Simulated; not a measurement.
# Soft modes of Sb

Sb in the cubic space group Im3̄m, with a = 3.716 Å. The plot shows phonons computed with LDA from force constants that density-functional perturbation theory gave on 4 × 4 × 4 wavevectors.

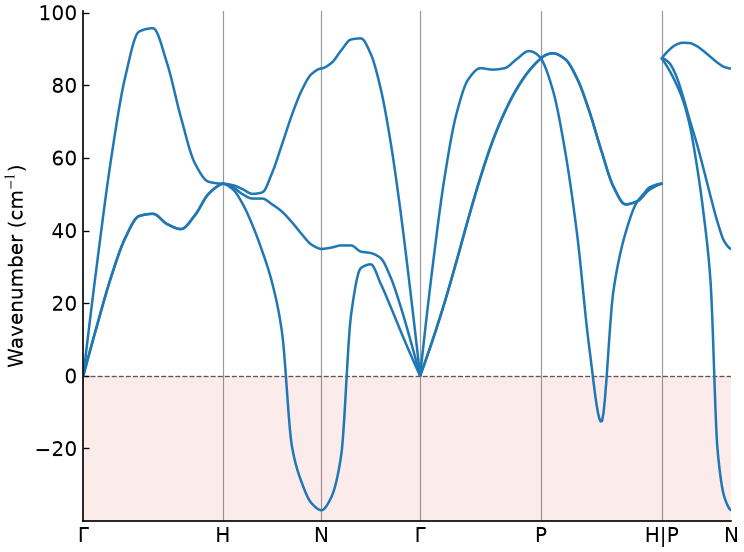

What lies below zero in the plot are imaginary frequencies. One branch dips below zero; the softest mode has 37.0i cm⁻¹, at N. In the harmonic approximation the energy therefore falls when the atoms are displaced along that mode, so this structure of Sb isn't a minimum of the energy with LDA. Interpolated over the whole Brillouin zone, roughly 6 % of the modes are imaginary.

Sb normally takes another structure (R3̄m).

The underlying crystal structure is not the ambient form of Sb, or its cell was measured under non-ambient conditions.

Run time: 3.3 min on 4 threads of Arm Neoverse V2, shared host (DFPT phonons, LDA, Sb, 1 atom, k-mesh 16×16×16, cutoff 979.6 eV, q-mesh 4×4×4).
